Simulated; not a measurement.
# A series of single points on Li

System: Li (1 atom in the cell).
Method: Kohn-Sham DFT of a periodic cell, PBEsol, all-electron LAPW, scalar-relativistic, no spin polarisation.

The 5 runs differ only in the geometry, by a strain of the cell at fixed fractional positions. Against run 3, the strain is εxx = η and εyy = η. The structure derives from an entry of the Crystallography Open Database.

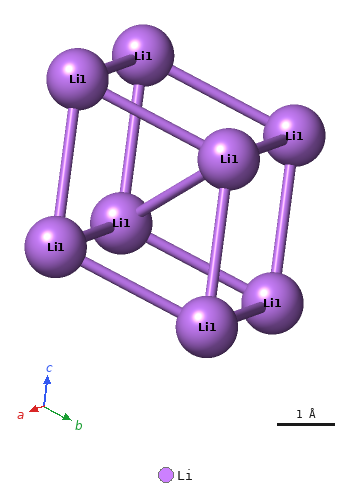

Figure 1. The structure of run 3 (ball-and-stick view of the cell of the calculation, seen slightly off an axis; atoms are numbered from 1 in the order of the input).

**Input of run 3**
```yaml
crystal:
  lattice:
    - [-1.75465, 1.75465, 1.75465]
    - [1.75465, -1.75465, 1.75465]
    - [1.75465, 1.75465, -1.75465]
  atoms:
    - { symbol: Li, position: [0.0, 0.0, 0.0] }
kpoints:
  mp_grid: { grid: [11, 11, 11] }
scf:
  occupations: { method: fermi_dirac, width: 0.05 }
hamiltonian:
  xc: pbesol
  pseudopotentials: { kind: all_electron, lapw: { basis_error: 0.001 } }
output:
  forces: true
  stress: true
  eigenvalues: true
```

Command:
```bash
dft run input.yaml --threads 1 --pin off --max-ram 3072MiB --backend cpu --events-out ev --progress --plain --runs-dir out
```

Lattice vectors (Å) and fractional positions of run 3:
```
  -1.754650    1.754650    1.754650
   1.754650   -1.754650    1.754650
   1.754650    1.754650   -1.754650
Li  0.000000  0.000000  0.000000
```

Run 4 differs from it as follows:
```diff
-    - [-1.75465, 1.75465, 1.75465]
-    - [1.75465, -1.75465, 1.75465]
-    - [1.75465, 1.75465, -1.75465]
+    - [-1.789743, 1.789743, 1.75465]
+    - [1.789743, -1.789743, 1.75465]
+    - [1.789743, 1.789743, -1.75465]
```

**Results, with one run withheld**

```csv
run,strain parameter η (%),"free energy per atom, from the lowest run given (meV)",pressure (GPa)
1,−4.0000,0.00,0.21
2,−2.0000,0.22,−0.34
3,0.0000,3.34,−0.81
4,2.0000,?,?
5,4.0000,16.84,−1.57
```

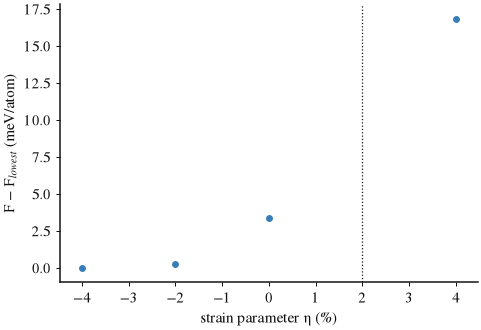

Figure 2. Free energy per atom of the runs given; the dotted line marks run 4.

What should run 4 give?

A quadratic polynomial in the coordinate, fitted to the 4 runs given, misses them by at most 0.10 meV per atom. With x = η + 0.5000, it reads F = 2.2861 + 1.79 x + 0.32159 x² (meV per atom). At run 4 it gives 8.77 meV per atom, and the run itself gives 8.97. The fit has its minimum at η = −3.2830 %.

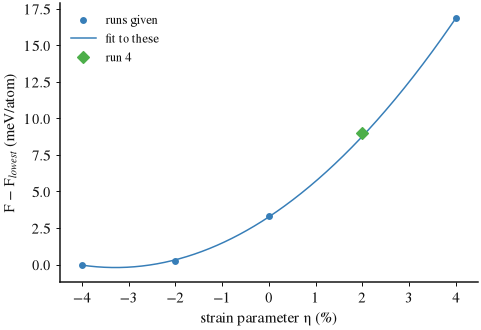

Figure 3. The fit and the withheld run.

**Output, shortened to warnings, some set-up lines, iterations and results (run 4)**
```
Basis set: ecut = 64.04949456468862 eV, 19 PW (Γ), exchange–correlation at level 2
Symmetry: 16 space group operations
k-points: 126 of 1331
Initial density: superposition of atomic densities (chi_scale 0.1, normalization cell)
[...]
SCF iter   1: F=—  HF=-202.995826 eV  |F-HF|=—  |Δ(HF+E_count)|=         —  Δρ=1.50e-3  dr2=4.80e-4  ethr=1.59e-5  ⟨swp⟩=4.0  Hψ=6425  notcnv=0
SCF iter   2: F=—  HF=-202.995021 eV  |F-HF|=—  |Δ(HF+E_count)|=   8.06e-4  Δρ=7.39e-4  dr2=1.16e-4  ethr=1.59e-5  ⟨swp⟩=2.0  Hψ=2097  notcnv=0
SCF iter   3: F=—  HF=-202.994868 eV  |F-HF|=—  |Δ(HF+E_count)|=   1.52e-4  Δρ=3.64e-5  dr2=2.83e-7  ethr=9.44e-9  ⟨swp⟩=2.0  Hψ=3564  notcnv=0
SCF iter   4: F=-202.994868 eV  HF=-202.994868 eV  |F-HF|=5.41e-10  |Δ(HF+E_count)|=   1.71e-9  Δρ=7.32e-7  dr2=1.14e-10  ethr=9.43e-9  ⟨swp⟩=2.0  Hψ=2097  notcnv=0
SCF 1 converged in 4 iterations: F = -202.994868 eV  dr2 = 1.14e-10
SCF converged after 4 iterations
Free energy (F): -202.994868 eV
Harris-Foulkes:  -202.994868 eV  (|F-HF|=5.41e-10)
Internal energy: -202.991374 eV  (E = F + TS)
E sigma→0 (E₀):  -202.993121 eV
Entropy (-TS):   -0.003494 eV (-3.494 meV/atom)
Fermi energy:    0.629097 eV
--- Per-component energies (eV) ---
  E_band       = -91.772550
  E_kinetic    = 200.636266
  E_xc         = -48.668789
  E_electrostatic = -354.958852  (all electrons and nuclei)
  E_smearing   = -0.003494  (= −TS)
  E_closure    = 0.000000  (closes the sum)
  E_atoms      = -201.032689  (free atoms, spherical and without spin; not in F)
  Σ components = -202.994868   (vs F -202.994868, Δ=0.00e0)
  Basis errors (estimates in eV, not in F): energy 4.2e-4 per atom: plane waves 4.2e-4 (2.2e-4 summed), levels above the bands 8.1e-109, relativity 8.2e-10, radial functions 4.1e-6, core shells 0.0e0; eigenvalues (radial functions only) 6.8e-4; not estimated: angular momenta, meshes, grids; target …
--- Forces (eV/Å), atoms counted from 1 ---
  atom   1  Li     0.00000000     0.00000000     0.00000000
  max |Σ_I F_I| component: 1.85e-32 eV/Å
--- Stress (GPa, compression-positive) ---
       -1.224121       0.000000      -0.000000
        0.000000      -1.224121       0.000000
       -0.000000       0.000000      -1.207340
  P = ⅓ Tr σ = -1.2185 GPa (-12.185 kbar)
```

Timing: 5 timed runs behind this (PBEsol single point) took 3.8 to 8.6 s of wall time each (median 5.7 s), on one thread of Intel Xeon at 2.5 GHz (Skylake/Cascade Lake). The hosts were shared, and the program was a development build.
